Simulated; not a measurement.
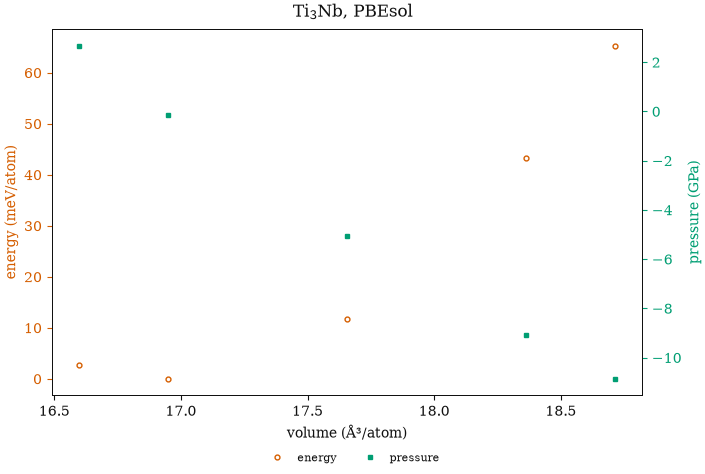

The figure shows the energy and pressure against volume for Ti₃Nb, space group Pm-3m (No. 221).

The given structure:
```yaml
crystal:
  lattice:
    - [4.13343, 0.00000, 0.00000]
    - [0.00000, 4.13343, 0.00000]
    - [0.00000, 0.00000, 4.13343]
  atoms:
    - { symbol: Nb, position: [0.00000, 0.00000, 0.00000] }
    - { symbol: Ti, position: [0.50000, 0.50000, 0.00000] }
    - { symbol: Ti, position: [0.50000, 0.00000, 0.50000] }
    - { symbol: Ti, position: [0.00000, 0.50000, 0.50000] }
```

Method: all-electron LAPW DFT, no spin polarisation; energies at scaled volumes of the given cell, shape and fractions fixed, counted from the fit's minimum, third-order Birch-Murnaghan fit. Level: PBEsol.

- k mesh: 7×7×7
- occupations: Fermi–Dirac
- smearing width: 0.05 eV
- potentials: all electron LAPW, scalar relativistic
- program settings: basis error eV/atom 0.001

The points at volume 17.30 Å³/atom and 18.01 Å³/atom are left out of the plot. What values does the calculation give there?

| volume (Å³/atom) | energy (meV/atom) | pressure (GPa) |
| --- | --- | --- |
| 17.30 | 3.22 | −2.72 |
| 18.01 | 25.29 | −7.16 |

Timing: the PBEsol equation of state behind this (4 atoms in its input) took 46 s (wall time) on 2 threads of Arm Neoverse V2. The host was shared with other jobs. The program was a development build.
